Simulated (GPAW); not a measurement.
# The P K absorption edge of CaCd₂P₂ in polarised light

CaCd₂P₂ in the trigonal space group P3̄m1, with a = 4.277 Å and c = 7.031 Å. The absorbing P atom has four Cd at 2.62 to 2.79 Å and three Ca at 2.99 Å as nearest neighbours. The P K edge was computed with LDA in GPAW, from dipole transitions into the empty bands. One of the 15 atoms of the repeated cell carries a full core hole. Each line is drawn as a Gaussian of 0.9 eV full width that widens to 3.5 eV at 25 eV.

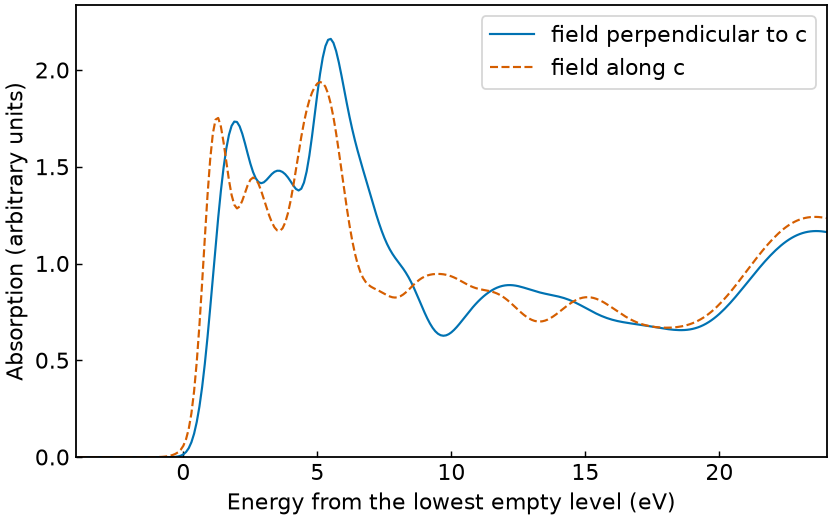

The highest maximum belongs to the field perpendicular to c, at 5.5 eV; the curve for the field along c peaks at 5.1 eV with 90 % of that height. At a K edge the field picks out the empty p states that point along it, so the difference shows how these are oriented. The curves are means over the equivalent atoms of the cell. The holes repeat every 7.4 Å, close enough that they may still act on each other.

Measured cost of the runs behind these results (GPAW, LDA, CaCd2P2, cutoff 430 eV), all on 4 MPI ranks of Arm Neoverse V2, shared host:

| run | atoms | k-mesh | spectrum's k-mesh | empty bands | core hole | wall time |
| --- | --- | --- | --- | --- | --- | --- |
| SCF | 5 | 7×7×4 | – | – | – | 21 s |
| core-level spectrum | 15 | 3×3×3 | 4×4×4 | 201 | FCH | 10 min |
